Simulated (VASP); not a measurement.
# Magnetic order in a calculation of Co₂C

Co₂C (space group Pnnm, No. 58). Collinear spins, LDA+U in VASP. Arrows show the moments; their direction in space is only a way to draw them. Other atoms are drawn small. Thin lines mark a cell that repeats in the calculation.

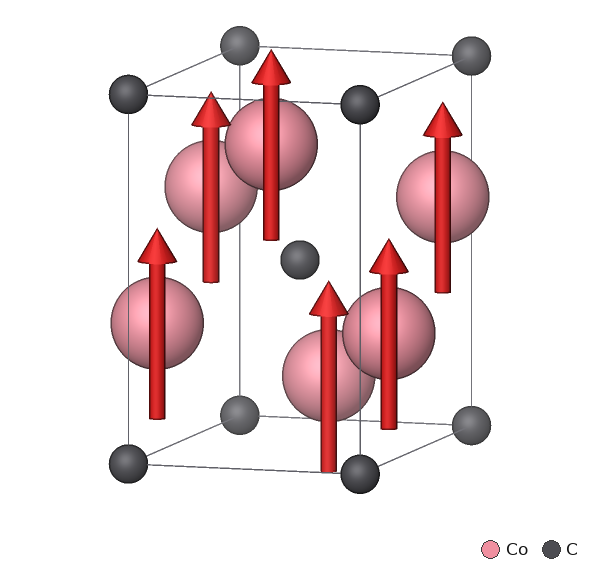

The Co atoms carry 1.04 μB each, as VASP attributes them to the atoms. All Co moments point the same way: the order is ferromagnetic. One run doesn't tell whether another order has a lower energy.

Measured cost: 6.5 min on 2 MPI ranks of AMD EPYC 7R43 (Zen 3), shared host (VASP, SCF, LDA+U, spin-polarised, Co2C, 6 atoms, k-mesh 4×4×6, cutoff 480 eV).
